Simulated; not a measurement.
The Sb⁴⁺ ion; electrons: [Kr] 4d10 5s1 (high spin). Computed with the in-house radial solver: non-relativistic Kohn-Sham, Wu-Cohen GGA, spin-polarised, spherical densities, point nucleus.

Wanted: the radial spin density.

The curve integrates to 1 unpaired electron, held by 5s (+1). Its largest value, 0.740 electrons/bohr, lies near r = 1.8 bohr. Regions of the opposite sign hold 0.0068 electrons in all, from the polarisation of filled shells. At the nucleus the spin density is 27.5 bohr⁻³.

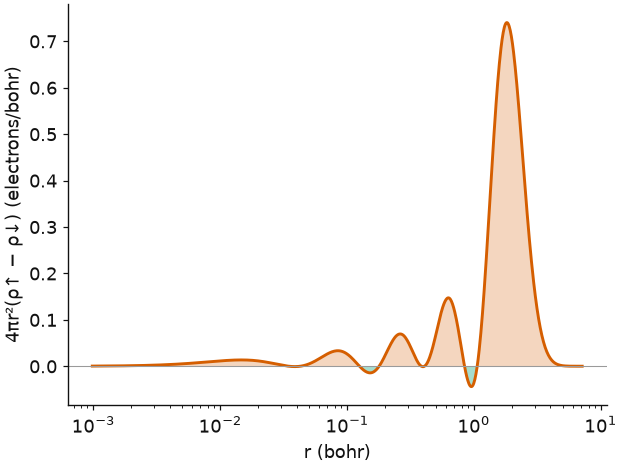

The run behind this took 0.18 s of wall time on one thread of Arm Neoverse V2. The host was shared with other jobs.
